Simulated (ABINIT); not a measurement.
# Run report: ZrPbO3, effective mass calculation (part 1 of 3)

System: ZrPbO3 (Pm-3m, 5 atoms in the cell).
Method: Kohn-Sham DFT of a periodic cell, PBE, spin-orbit coupling, JTH PAW PBE v2.0, no spin polarisation (ABINIT 10.8.3).

The structure derives from a Materials Project entry.

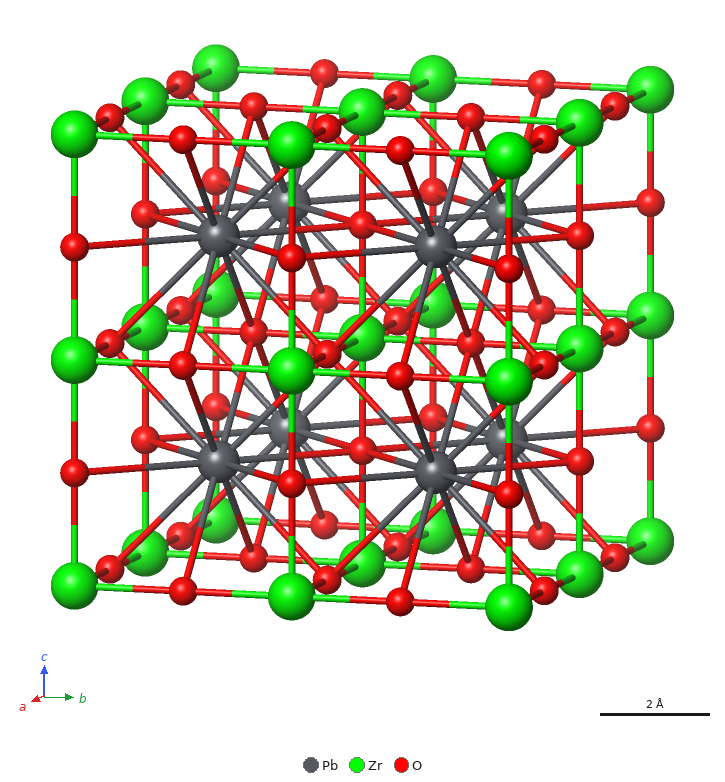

The structure (ball-and-stick view of the cell of the calculation, repeated 2 × 2 × 2, seen slightly off an axis).

Input file:
```
ndtset 3

pp_dirpath "./"
pseudos "Pb.GGA_PBE-JTH.xml, Zr.GGA_PBE-JTH.xml, O.GGA_PBE-JTH.xml"

acell 3*1.0 Angstrom
rprim
     4.2089330000     0.0000000000     0.0000000000
     0.0000000000     4.2089330000     0.0000000000
     0.0000000000     0.0000000000     4.2089330000
ntypat 3
znucl 82 40 8
natom 5
typat 1 2 3 3 3
xred
            1/2            1/2            1/2
            0.0            0.0            0.0
            0.0            1/2            0.0
            0.0            0.0            1/2
            1/2            0.0            0.0

ecut 517.016339 eV
pawecutdg 38.0

ixc 11

occopt 1

nspinor 2
nspden 1
pawspnorb 1

nstep 80
diemac 6.0

iomode 3
prteig 0
prtebands 0

kptopt1 4
ngkpt1 4 4 4
nshiftk1 1
shiftk1 0.0 0.0 0.0
nband1 44
tolvrs1 1.0e-11
prtden1 1
prtwf1 0

kptopt2 0
nkpt2 2
kpt2
  1/2 1/2 0.0
  1/2 0.0 0.0
istwfk2 2*1
nband2 50
getden2 1
kptopt3 0
nkpt3 2
kpt3
  1/2 1/2 0.0
  1/2 0.0 0.0
istwfk3 2*1
nband3 50
getden3 1

iscf2 -2
nbdbuf2 2
tolwfr2 1.0e-20
nstep2 200

iscf3 -3
getwfk3 2
rfelfd3 2
rfdir3 1 1 1
nqpt3 1
qpt3 0.0 0.0 0.0
tolwfr3 1.0e-20
nbdbuf3 2
nstep3 200
efmas3 1
efmas_bands3 43 44 45 46
efmas_calc_dirs3 1
efmas_n_dirs3 5
efmas_dirs3
  1 0 0
  0 1 0
  0 0 1
  1 1 0
  1 1 1
efmas_ntheta3 40
prtwf3 0
prtden3 0
prtpot3 0
```

Command:
```bash
abinit run.abi > log 2>&1
```

The program's output:
```
.Version 10.8.3 of ABINIT
 DATASET    1 : space group P4 3 2 (#207); Bravais cP (primitive cubic)
================================================================================
 Values of the parameters that define the memory need for DATASET  1.
     intxc =       0    ionmov =       0      iscf =      17    lmnmax =      18
     lnmax =       6     mgfft =      32  mpssoang =       3    mqgrid =    3001
     natom =       5  nloc_mem =       2    nspden =       1   nspinor =       2
    nsppol =       1      nsym =      24    n1xccc =       1    ntypat =       3
    occopt =       1   xclevel =       2
       mpw =        2012          nfft =       32768          nkpt =          10
 PAW method is used; the additional fine FFT grid is defined by:
   mgfftf=        48    nfftf =    110592
================================================================================
================================================================================

 DATASET    2 : space group P4 3 2 (#207); Bravais cP (primitive cubic)
================================================================================
 Values of the parameters that define the memory need for DATASET  2.
     intxc =       0    ionmov =       0      iscf =      -2    lmnmax =      18
     lnmax =       6     mgfft =      32  mpssoang =       3    mqgrid =    3001
     natom =       5  nloc_mem =       2    nspden =       1   nspinor =       2
    nsppol =       1      nsym =      24    n1xccc =       1    ntypat =       3
    occopt =       1   xclevel =       2
       mpw =        2000          nfft =       32768          nkpt =           2
 PAW method is used; the additional fine FFT grid is defined by:
   mgfftf=        48    nfftf =    110592
================================================================================
================================================================================

 DATASET    3 : space group P4 3 2 (#207); Bravais cP (primitive cubic)
================================================================================
 Values of the parameters that define the memory need for DATASET  3 (RF).
     intxc =       0      iscf =      -3    lmnmax =      18     lnmax =       6
     mgfft =      32  mpssoang =       3    mqgrid =    3001     natom =       5
  nloc_mem =       2    nspden =       1   nspinor =       2    nsppol =       1
      nsym =      24    n1xccc =       1    ntypat =       3    occopt =       1
   xclevel =       2
      nfft =       32768          nkpt =           2
================================================================================
================================================================================

--------------------------------------------------------------------------------
------------- Echo of variables that govern the present computation ------------
--------------------------------------------------------------------------------
 -outvars: echo values of preprocessed input variables --------
            acell      1.8897261259E+00  1.8897261259E+00  1.8897261259E+00 Bohr
              amu      2.07200000E+02  9.12240000E+01  1.59994000E+01
           diemac      6.00000000E+00
             ecut      1.90000000E+01 Hartree
           getden1          0
           getden2          1
           getden3          1
           getwfk1          0
           getwfk2          0
           getwfk3          2
             iscf1         17
             iscf2         -2
             iscf3         -3
              ixc          11
           jdtset        1    2    3
           kptopt1          4
           kptopt2          0
           kptopt3          0
         kptrlatt        4    0    0      0    4    0      0    0    4
          kptrlen1     3.18149226E+01
          kptrlen2     3.00000000E+01
          kptrlen3     3.00000000E+01
            natom           5
            nband1         44
            nband2         50
            nband3         50
           nbdbuf1          0
           nbdbuf2          2
           nbdbuf3          2
           ndtset           3
            ngfft          32      32      32
          ngfftdg          48      48      48
             nkpt1         10
             nkpt2          2
             nkpt3          2
             nqpt1          0
             nqpt2          0
             nqpt3          1
          nspinor           2
            nstep1         80
            nstep2        200
            nstep3        200
             nsym          24
           ntypat           3
        optdriver1          0
        optdriver2          0
        optdriver3          1
        pawcpxocc           2
        pawecutdg      3.80000000E+01 Hartree
        pawspnorb           1
         pawxcdev           0
           prtden1          1
           prtden2          1
           prtden3          0
        prtebands           0
           prteig           0
            prtwf1          0
            prtwf2          1
            prtwf3          0
           rfelfd1          0
           rfelfd2          0
           rfelfd3          2
            rprim      4.2089330000E+00  0.0000000000E+00  0.0000000000E+00
                       0.0000000000E+00  4.2089330000E+00  0.0000000000E+00
                       0.0000000000E+00  0.0000000000E+00  4.2089330000E+00
           shiftk1     0.00000000E+00  0.00000000E+00  0.00000000E+00
           shiftk2     5.00000000E-01  5.00000000E-01  5.00000000E-01
           shiftk3     5.00000000E-01  5.00000000E-01  5.00000000E-01
          spgroup         207
           tolvrs1     1.00000000E-11
           tolvrs2     0.00000000E+00
           tolvrs3     0.00000000E+00
           tolwfr1     0.00000000E+00
           tolwfr2     1.00000000E-20
           tolwfr3     1.00000000E-20
            typat      1  2  3  3  3
           useylm           1
           xangst      2.1044665000E+00  2.1044665000E+00  2.1044665000E+00
                       0.0000000000E+00  0.0000000000E+00  0.0000000000E+00
                       0.0000000000E+00  2.1044665000E+00  0.0000000000E+00
                       0.0000000000E+00  0.0000000000E+00  2.1044665000E+00
                       2.1044665000E+00  0.0000000000E+00  0.0000000000E+00
            xcart      3.9768653261E+00  3.9768653261E+00  3.9768653261E+00
                       0.0000000000E+00  0.0000000000E+00  0.0000000000E+00
                       0.0000000000E+00  3.9768653261E+00  0.0000000000E+00
                       0.0000000000E+00  0.0000000000E+00  3.9768653261E+00
                       3.9768653261E+00  0.0000000000E+00  0.0000000000E+00
             xred      5.0000000000E-01  5.0000000000E-01  5.0000000000E-01
                       0.0000000000E+00  0.0000000000E+00  0.0000000000E+00
                       0.0000000000E+00  5.0000000000E-01  0.0000000000E+00
                       0.0000000000E+00  0.0000000000E+00  5.0000000000E-01
                       5.0000000000E-01  0.0000000000E+00  0.0000000000E+00
            znucl       82.00000   40.00000    8.00000

================================================================================

 chkinp: Checking input parameters for consistency, jdtset=   1.

 chkinp: Checking input parameters for consistency, jdtset=   2.

 chkinp: Checking input parameters for consistency, jdtset=   3.

================================================================================
== DATASET  1 ==================================================================

--- !DatasetInfo
iteration_state: {dtset: 1, }
dimensions: {natom: 5, nkpt: 10, mband: 44, nsppol: 1, nspinor: 2, nspden: 1, mpw: 2012, }
cutoff_energies: {ecut:  19.0, pawecutdg:  38.0, }
electrons: {nelect:   4.40000000E+01, charge:   0.00000000E+00, occopt:   1.00000000E+00, tsmear:   1.00000000E-02, }
meta: {optdriver: 0, ionmov: 0, optcell: 0, iscf: 17, paral_kgb: 0, }
...

 Exchange-correlation functional for the present dataset will be:
  GGA: Perdew-Burke-Ernzerhof functional - ixc=11
  J.P.Perdew, K.Burke, M.Ernzerhof, PRL 77, 3865 (1996)

 Real(R)+Recip(G) space primitive vectors, cartesian coordinates (Bohr,Bohr^-1):
 R(1)=  7.9537307  0.0000000  0.0000000  G(1)=  0.1257272  0.0000000  0.0000000
 R(2)=  0.0000000  7.9537307  0.0000000  G(2)=  0.0000000  0.1257272  0.0000000
 R(3)=  0.0000000  0.0000000  7.9537307  G(3)=  0.0000000  0.0000000  0.1257272
 Unit cell volume ucvol=  5.0316757E+02 bohr^3
 Angles (23,13,12)=  9.00000000E+01  9.00000000E+01  9.00000000E+01 degrees

 Coarse grid specifications (used for wave-functions):

 getcut: wavevector=  0.0000  0.0000  0.0000  ngfft=  32  32  32
         ecut(hartree)=     19.000   => boxcut(ratio)=   2.05039

 Fine grid specifications (used for densities):

 getcut: wavevector=  0.0000  0.0000  0.0000  ngfft=  48  48  48
         ecut(hartree)=     38.000   => boxcut(ratio)=   2.17477

--- Pseudopotential description ------------------------------------------------
- pspini: atom type   1  psp file is ./Pb.GGA_PBE-JTH.xml
 Pseudopotential format is: paw10
 basis_size (lnmax)=  6 (lmn_size= 18), orbitals=   0   0   1   1   2   2
 Spheres core radius: rc_sph= 2.40264019
 Shapefunction is BESSEL type: shapef(r,l)=aa(1,l)*jl(q(1,l)*r)+aa(2,l)*jl(q(2,l)*r)
 Radius for shape functions =  2.00872932
 Compensation charge density is not taken into account in XC energy/potential

- pspini: atom type   2  psp file is ./Zr.GGA_PBE-JTH.xml
 Pseudopotential format is: paw10
 basis_size (lnmax)=  6 (lmn_size= 18), orbitals=   0   0   1   1   2   2
 Spheres core radius: rc_sph= 2.22030268
 Shapefunction is BESSEL type: shapef(r,l)=aa(1,l)*jl(q(1,l)*r)+aa(2,l)*jl(q(2,l)*r)
 Radius for shape functions =  2.22030268
 Compensation charge density is not taken into account in XC energy/potential

- pspini: atom type   3  psp file is ./O.GGA_PBE-JTH.xml
 Pseudopotential format is: paw10
 basis_size (lnmax)=  4 (lmn_size=  8), orbitals=   0   0   1   1
 Spheres core radius: rc_sph= 1.41465230
 Shapefunction is SIN type: shapef(r)=[sin(pi*r/rshp)/(pi*r/rshp)]**2
 Radius for shape functions =  1.20231231
 Compensation charge density is not taken into account in XC energy/potential

   2.32848422E+03                                ecore*ucvol(ha*bohr**3)
--------------------------------------------------------------------------------

================================================================================

--- !BeginCycle
iteration_state: {dtset: 1, }
solver: {iscf: 17, nstep: 80, nline: 4, wfoptalg: 10, }
tolerances: {tolvrs: 1.00E-11, }
...

     iter   Etot(hartree)      deltaE(h)  residm     nres2
 ETOT  1  -152.30338978166    -1.523E+02 2.078E+00 3.940E+01
 ETOT  2  -158.36143778464    -6.058E+00 1.089E+00 3.109E+02
 ETOT  3  -157.77973347302     5.817E-01 1.442E-01 1.625E+02
 ETOT  4  -157.61861570219     1.611E-01 1.451E-02 7.165E+01
 ETOT  5  -157.64711824700    -2.850E-02 2.372E-03 8.010E+01
 ETOT  6  -157.49175477636     1.554E-01 1.622E-02 4.535E+01
 ETOT  7  -157.39499929198     9.676E-02 5.050E-02 9.386E+00
 ETOT  8  -157.39170162938     3.298E-03 3.904E-03 4.481E-01
 ETOT  9  -157.39164398273     5.765E-05 5.833E-03 4.196E-01
 ETOT 10  -157.39089058835     7.534E-04 5.295E-04 5.201E-03
 ETOT 11  -157.39110709223    -2.165E-04 6.075E-04 1.457E-02
 ETOT 12  -157.39114358441    -3.649E-05 1.052E-04 7.432E-03
 ETOT 13  -157.39114337820     2.062E-07 7.753E-06 4.677E-04
 ETOT 14  -157.39114330764     7.056E-08 8.402E-06 9.433E-05
 ETOT 15  -157.39114409553    -7.879E-07 5.176E-07 4.382E-06
 ETOT 16  -157.39114424438    -1.489E-07 8.764E-08 4.590E-06
 ETOT 17  -157.39114426604    -2.166E-08 6.519E-08 8.512E-07
 ETOT 18  -157.39114428072    -1.468E-08 3.025E-08 3.687E-07
 ETOT 19  -157.39114428386    -3.138E-09 1.128E-08 8.576E-08
 ETOT 20  -157.39114428487    -1.006E-09 1.712E-09 5.901E-09
 ETOT 21  -157.39114428530    -4.334E-10 2.210E-09 1.259E-08
 ETOT 22  -157.39114428543    -1.286E-10 4.205E-10 7.607E-10
 ETOT 23  -157.39114428549    -5.633E-11 3.917E-10 8.236E-10
 ETOT 24  -157.39114428551    -2.794E-11 1.056E-10 2.041E-10
 ETOT 25  -157.39114428552    -3.041E-12 7.017E-11 8.587E-12

 At SCF step   25       nres2   =  8.59E-12 < tolvrs=  1.00E-11 =>converged.

 Cartesian components of stress tensor (hartree/bohr^3)
  sigma(1 1)=  1.17788437E-04  sigma(3 2)=  0.00000000E+00
  sigma(2 2)=  1.17788437E-04  sigma(3 1)=  0.00000000E+00
  sigma(3 3)=  1.17788437E-04  sigma(2 1)=  0.00000000E+00
```

Timing: the ABINIT run behind this (5 atoms in its input) needed 11 min on one thread of Intel Xeon at 2.7 GHz. The host was shared with other jobs.
